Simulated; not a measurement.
# The complex V_N-Sr_Al in AlN (P6_3mc) at charge 0, part 2 of 2

Wanted: the geometry of V_N-Sr_Al at charge 0 in AlN (P6_3mc), and the states that it brings. We take a cell of 72 host atoms with 1 site emptied and Sr put on another atom's site.

Plane-wave PAW DFT, r2SCAN; relaxation and single points of a defect supercell.

So far: Set-up; Relaxing the atoms, r2SCAN.

### 3. Single point on the relaxed structure

Level of this step: plane-wave PAW DFT, r2SCAN; single point of a neutral defect supercell on the structure relaxed with r2SCAN; PAW set soft_1.

The relaxed structure is kept and the sampling changed to a 2×2×2 shifted mesh. This run also reports how far each state near the gap is spread, and the spin density at the nuclei.

The sampling is now a 2×2×2 shifted mesh.

The input, q0_M2.point/input.yaml:

```yaml
crystal:
  checkpoint: "../q0_M2.relax.run"
  host: checkpoint
basis:
  ecutwfc: 500
  xc_grid: 2
hamiltonian:
  xc: r2scan
  pseudopotentials: { kind: paw, paw: { folder: soft_1 } }
kpoints:
  mp_grid: { grid: [2, 2, 2], shift: [0.5, 0.5, 0.5] }
magnetization:
  spin_polarized: true
  initial_magnetization: 2
  spin_locking: { lock_magnetization: hard }
scf:
  occupations: { method: fermi_dirac, width: 0.01 }
  max_iter: 60
output:
  forces: true
  eigenvalues: true
  charged_corrections:
    epsilon: [4.49, 4.49, 4.72]
    static_epsilon: [8.15, 8.15, 9.65]
    defect_position: [0.666667, 0.5, 0.47]
  eigenstates: { localisation: true }
  populations: true
  efg: {}
  band_densities: [{ bands: [v1, v1] }, { bands: [c1, c1] }]
  write_density: true
  write_potential: true
  volumetric_format: npy
  elf: true
checkpoint:
  read: "../q0_M2.relax.run"
  write: "../q0_M2.point.run"
  compress: false
  write_wavefunctions: false
  write_every: 100000
```

The run is started by

```
dft run input.yaml --threads 4 --pin off --max-ram 15073MiB --backend cpu --events-out ev --progress --plain --runs-dir out
```

Numbers of over 12 decimals in the logs are rounded to 6 here.

Log:

```text
[...]
crystal.checkpoint: the structure is that of <dir>, a `relax` run, at its step 9: its result, under r2scan at a charge of 0 e; 71 atoms read, 0 with a starting moment; crystal.structure_sha256 for this input is
Sr: output.efg is read without spin–orbit coupling, which moves field gradients at and beside such atoms by some per cent and up to a factor of two; PAW files take it under magnetization.noncollinear and magnetization.spin_orbit
[...]
Crystal: 71 atoms, lattice volume = 748.907 Å³
Basis set: ecut = 500 eV, 18913 PW (Γ), exchange–correlation on 144×144×150 points (8 copies of the dense FFT grid, shifted against one another)
Bands: 217, of which v1, the nominal top of the filled ones, is band 145 counted from 1 (144 counted from 0)
Symmetry: 1 space group operations
[...]
k-points: 4 of 8 (time reversal used)
[...]
Stability of the state it starts from, as read at its close in the collinear treatment: not read, because the mixer in use, unlike msr1, does not test its closes by its own steps (another_mixer); its run was given moments
Starting moments: Σ|m| = 2 μB on 71 of 71 sites; this step starts from the density that it was given
[...]
SCF iter  11: F=-36045.521400 eV  HF=-36045.521400 eV  |F-HF|=1.62e-9  |Δ(HF+E_count)|=   4.01e-9  Δρ=4.79e-7 (↑4.79e-7 ↓4.56e-7)  dr2=3.88e-9  dr2_τ=3.94e-11  dr2_m=2.51e-10  M=2.000 μB ∫|m|=2.105 μB  ethr=8.14e-12  ⟨swp⟩=7.5  Hψ=8690  notcnv=0
SCF 1 converged in 11 iterations: F = -36045.521400 eV  dr2 = 3.88e-9
[...]
this state was not tested for a lower state beside it, because the mixer in use, unlike msr1, does not test its closes by its own steps (another_mixer; see scf.mixing.algorithm and scf.lower_state_search)
SCF converged after 11 iterations
Magnetization: 2.0000 μB (146.0000 up, 144.0000 down)
Absolute magnetization: 2.1124 μB (∫|ρ↑−ρ↓|, with the PAW one-centre terms)
[...]
Per-site moments (μB) at R_I (Å): [(-6.737852996158821e-5, 0.776244), (-2.429751344383386e-5, 0.775894), (0.039358, 0.751546), [... 68 left out ...]
Free energy (F): -36045.521400 eV
[...]
Internal energy: -36045.521400 eV  (E = F + TS)
E sigma→0 (E₀):  -36045.521400 eV
Fermi energy:    10.203054 (↑ 10.868614, ↓ 8.782554) eV
[...]
--- Forces (eV/Å), atoms counted from 1 ---
  atom   1  Al     0.02140111    -0.02561768    -0.02124965
  atom   2  Al    -0.02378334     0.00399893    -0.02521756
  [... 23 atoms left out ...]
  atom  26  Al     0.02508570     0.01022783     0.00808326
  atom  27  N      0.00280180    -0.02190621     0.01679041
  [... 5 atoms left out ...]
  atom  33  Al     0.02809265    -0.01197050    -0.04619095
  atom  34  Al    -0.05003655     0.05327411    -0.04978901
  [... 1 atom left out ...]
  atom  36  Al     0.05096498    -0.01634995    -0.00899054
  [... 20 atoms left out ...]
  atom  57  Sr     0.03559684    -0.04100355     0.04643430
  atom  58  N      0.08400885    -0.03851499     0.00970901
  atom  59  N     -0.05366877     0.00764565     0.00841229
  [... 3 atoms left out ...]
  atom  63  N     -0.05892289     0.03264341     0.06046628
  [... 2 atoms left out ...]
  atom  66  N      0.01390086    -0.00806896    -0.02224260
  [... 5 atoms left out ...]
  max |Σ_I F_I| component: 1.12e-2 eV/Å
--- PAW observables at the nuclei: V_zz in 10²¹ V/m², potentials from the cell's mean, atoms counted from 1 ---
  [... 50 lines on atoms farther from the defect left out ...]
  atom  26  Al V_zz =    +4.420827   η = 0.4920   by run symmetry: allowed
            electrostatic potential = -1230.811754 V   contact ρ = 10109.945853 e/Å³   contact ρ_s (e/Å³): all electrons +1.731282, valence +1.660949
  atom  27  N  V_zz =    +1.394182   η = 0.5604   by run symmetry: allowed
[...]
atom  33  Al V_zz =    +4.367243   η = 0.2565   by run symmetry: allowed
[...]
atom  34  Al V_zz =    +5.623566   η = 0.3666   by run symmetry: allowed
[...]
atom  36  Al V_zz =    -1.581125   η = 0.2303   by run symmetry: allowed
[...]
atom  57  Sr V_zz =    -8.002646   η = 0.4530   by run symmetry: allowed
[...]
atom  58  N  V_zz =    -2.321403   η = 0.2522   by run symmetry: allowed
[...]
atom  59  N  V_zz =    +0.287709   η = 0.6026   by run symmetry: allowed
[...]
atom  63  N  V_zz =    -1.845498   η = 0.1361   by run symmetry: allowed
[...]
atom  66  N  V_zz =    -2.308256   η = 0.2332   by run symmetry: allowed
[...]
--- Band table (eV; the first three rows and the last of 8) ---
[...]
[... further k-points left out ...]
--- Löwdin populations: 71 sites ---
  site symbol       q [e]    m [muB]
     0     Al      1.8516     0.0002
     1     Al      1.8459    -0.0016
  [... 23 atoms left out ...]
    25     Al      2.1576     0.3926
    26      N      6.0449     0.0131
  [... 5 atoms left out ...]
    32     Al      2.1996     0.4365
    33     Al      2.0994     0.3095
  [... 1 atom left out ...]
    35     Al      1.9388     0.0297
  [... 20 atoms left out ...]
    56     Sr      8.0805     0.0679
    57      N      6.1862     0.0159
    58      N      6.0621     0.0391
  [... 3 atoms left out ...]
    62      N      6.1617     0.0046
  [... 2 atoms left out ...]
    65      N      6.1850     0.0136
  [... 5 atoms left out ...]
  spilling = 0.009552 (of n_electrons = 290.000000)
--- Band densities, each state counted as filled ---
  window                                       electrons  max residual (eV)  cut levels
  bands: [v1, v1]                    1.000000 + 1.000000             3.9e-4           0
  bands: [c1, c1]                    1.000000 + 1.000000             2.5e-4           0
```

Elapsed: 4.5 min, on 4 threads of Arm Neoverse V2, shared host; peak memory 4.6 GiB; 17 min of CPU time.

Under r2SCAN at a 2×2×2 shifted mesh the largest force component on this structure is 0.08 eV/Å.

From eigenstates.tsv, first k-point; energies on the run's zero. The participation number counts the atoms that a state is spread over, of 71; bands count from 0.

| spin | band | energy (eV) | occupation | participation | largest share on | share |
| --- | --- | --- | --- | --- | --- | --- |
| down | 138 | 6.600 | 1.00 | 41.6 | N47 | 0.04 |
| down | 139 | 6.689 | 1.00 | 35.3 | N55 | 0.05 |
| down | 140 | 6.734 | 1.00 | 32.5 | N66 | 0.07 |
| down | 141 | 7.130 | 1.00 | 7.2 | N66 | 0.28 |
| down | 142 | 7.343 | 1.00 | 4.3 | N63 | 0.46 |
| down | 143 | 7.519 | 1.00 | 5.6 | N58 | 0.30 |
| down | 144 | 10.110 | 0.00 | 8.5 | Al34 | 0.23 |
| down | 145 | 12.018 | 0.00 | 13.7 | Al33 | 0.17 |
| down | 146 | 12.200 | 0.00 | 11.3 | Sr57 | 0.17 |
| down | 147 | 12.908 | 0.00 | 31.0 | Sr57 | 0.13 |
| down | 148 | 12.977 | 0.00 | 55.4 | Al26 | 0.04 |
| up | 140 | 6.715 | 1.00 | 31.6 | N58 | 0.07 |
| up | 141 | 6.997 | 1.00 | 12.0 | N66 | 0.22 |
| up | 142 | 7.317 | 1.00 | 5.0 | N63 | 0.43 |
| up | 143 | 7.444 | 1.00 | 6.8 | N58 | 0.29 |
| up | 144 | 8.118 | 1.00 | 12.4 | Al34 | 0.16 |
| up | 145 | 10.365 | 1.00 | 9.5 | Al33 | 0.22 |
| up | 146 | 11.436 | 0.00 | 9.3 | Al34 | 0.20 |
| up | 147 | 12.684 | 0.00 | 22.0 | Sr57 | 0.16 |
| up | 148 | 12.902 | 0.00 | 52.1 | Al34 | 0.05 |
| up | 149 | 13.046 | 0.00 | 55.6 | Sr57 | 0.06 |
| up | 150 | 13.187 | 0.00 | 57.5 | Sr57 | 0.05 |

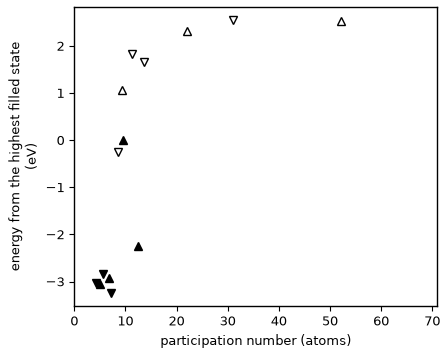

States next to the filling edge at the first k-point: energy against spread. Filled marks are occupied, open marks empty; triangles up and down are the spins.

Under r2SCAN at the first k-point of a 2×2×2 shifted mesh, the highest filled state is spin up, spread over 10 of 71 atoms, and the lowest empty one, 0.25 eV below it, is spin down, spread over 8 of 71 atoms.

Valence electrons by atom (Löwdin), nearest atoms first, with the excess over far atoms of the same element, which can also hold differences between inequivalent host sites (the log counts sites from 0):

| atom | distance from the centre (Å) | electrons | excess |
| --- | --- | --- | --- |
| Sr57 | 0.54 | 8.080 | - |
| Al34 | 2.51 | 2.099 | 0.238 |
| Al26 | 2.57 | 2.158 | 0.297 |
| N63 | 2.61 | 6.162 | 0.088 |
| N66 | 2.63 | 6.185 | 0.112 |
| N58 | 2.64 | 6.186 | 0.113 |
| Al33 | 2.70 | 2.200 | 0.338 |
| N59 | 2.97 | 6.062 | -0.011 |

The largest moments in the atoms' spheres: Sr57 0.09, N32 0.06, N35 0.06, N39 0.04, Al33 0.04, N3 0.04 μB.

Contact couplings A = (2/3) μ0 ge μB gN μN ρs / (2S h), for each element's most abundant magnetic isotope:

| atom | isotope | distance from the centre (Å) | contact spin density (e/Å³) | A (MHz) |
| --- | --- | --- | --- | --- |
| Al26 | 27Al | 2.57 | 1.73 | 149.5 |
| Al33 | 27Al | 2.70 | 1.68 | 144.8 |
| Al34 | 27Al | 2.51 | 0.808 | 69.8 |
| Sr57 | 87Sr | 0.54 | 3.07 | -44.2 |
| N32 | 14N | 3.35 | 0.577 | 13.8 |
| N35 | 14N | 3.78 | 0.541 | 12.9 |
| Al41 | 27Al | 4.99 | 0.130 | 11.2 |
| Al37 | 27Al | 5.33 | 0.117 | 10.1 |
| N39 | 14N | 3.25 | 0.390 | 9.3 |
| N59 | 14N | 2.97 | 0.363 | 8.7 |

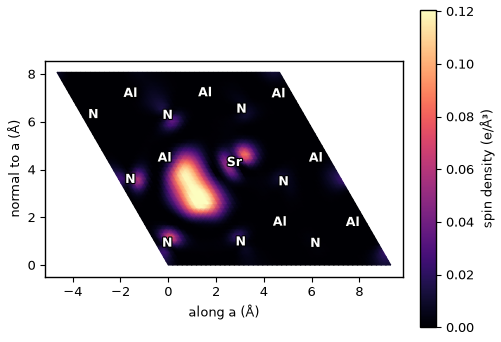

Spin density in the ab plane at fractional z = 0.470, through the centre, with atoms of Al and N and Sr within 0.45 Å of it.

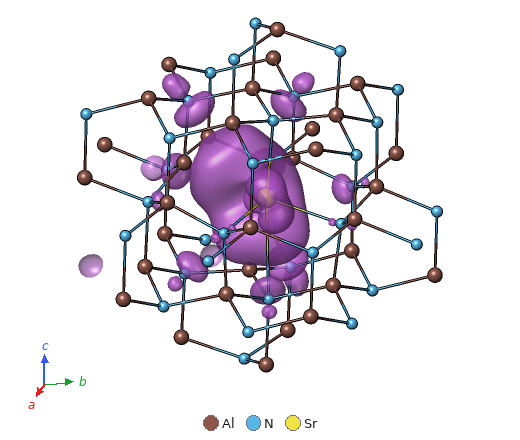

Surface of spin density = 0.021 e/Å³, which holds about 70 % of the integral of its size. Atoms within 5.5 Å of the centre are drawn.

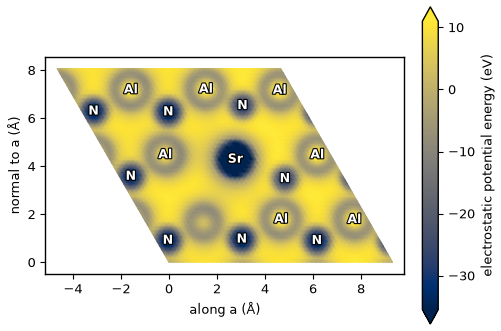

Electrostatic potential energy in the ab plane at fractional z = 0.470, through the centre, with atoms of Al and N and Sr within 0.45 Å of it. With pseudopotentials it is smooth inside the atoms' cores, unlike the true potential.

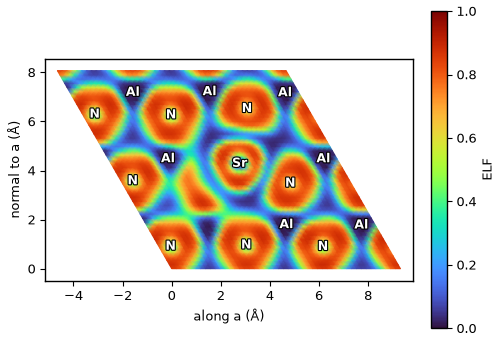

ELF in the ab plane at fractional z = 0.470, through the centre, with atoms of Al and N and Sr within 0.45 Å of it. It is the smooth field of the valence electrons, not physical close to the nuclei.

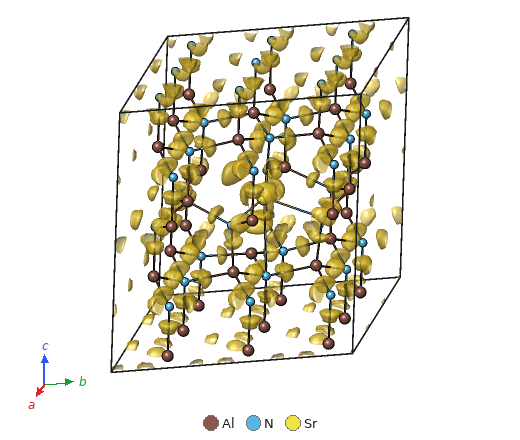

Surface of ELF = 0.85.

From the caveats of place-levels on the r2SCAN run of this state at a 2×2×2 shifted mesh, each cut to its opening words:

- charge 0 (2 μB): the far atoms show a dipole or second moment of the defect's charge, for which the correction takes or leaves out 0.084 eV: further moments aren't read, and [...]
- charge 0 (2 μB): its moments are held at its close (magnetization.spin_locking), by a field of 0.162 eV a Bohr magneton, and its energy and levels are of the state that this [...]
- charge 0 (2 μB): flagged: stability check not made

### 4. Summary of results

```
charge                                                                 : 0
total moment                                                           : 2.00 μB, locked in the input
energy over the lowest state of this charge, uncorrected               : 1.80 eV
energy gained in the first finished relaxation of this state as set up : 7.67 eV, from the randomly displaced start
largest displacement from the ideal sites                              : 0.42 Å
atoms nearest to the centre                                            : Sr 0.54, Al 2.51, Al 2.57, N 2.61, N 2.63, N 2.64, Al 2.70 Å
highest filled state at the first k-point                              : spin up, spread over 10 of 71 atoms
lowest empty state at the first k-point                                : 0.25 eV below it, spin down, spread over 8 of 71 atoms
largest contact hyperfine coupling                                     : 150 MHz (27Al, Al26)
```

**Reading.** At charge 0 the cell relaxes by 7.67 eV from its start (a figure that depends in part on that start) in its first finished relaxation; after the last one (r2SCAN) atoms stand up to 0.42 Å from the ideal sites; at the first k-point the highest filled state is spread over 10 of 71 atoms and the lowest empty one lies 0.25 eV below it. place-levels (r2SCAN) holds charge 0 at 0 μB (lowest) and 2 μB (1.80 eV over the lowest), and puts (+1/0) at 1.84 eV and (0/−1) at 4.08 eV above the valence top, with a gap of 4.88 eV. Another run of this charge, with another spin or start, lies 1.80 eV lower under r2SCAN at a 2×2×2 shifted mesh, so this is not the ground state. The energy fell by 7.665 eV from the randomly displaced start; against the sites as typed, Sr57 ends farthest off, by 0.42 Å, once the mean shift is taken out. Limits: r2SCAN makes the gap too small and tends to spread out bound carriers.

[Logs are printed without paths, hosts, clocks, repeated set-up lines and the standing remarks that a program may print on its own settings, such as how far it seeks lower states.]

[Hosts, paths, dates, database ids (printed as entryN), source tags and the programs' standing remarks are cut or masked in the printed files.]

[A defect's name tells the site on which it was built; relaxed atoms can leave that site.]

[For some hosts the program warned that the k-mesh of the response run may be too coarse for force constants and the static dielectric constant; such warnings are not shown here.]
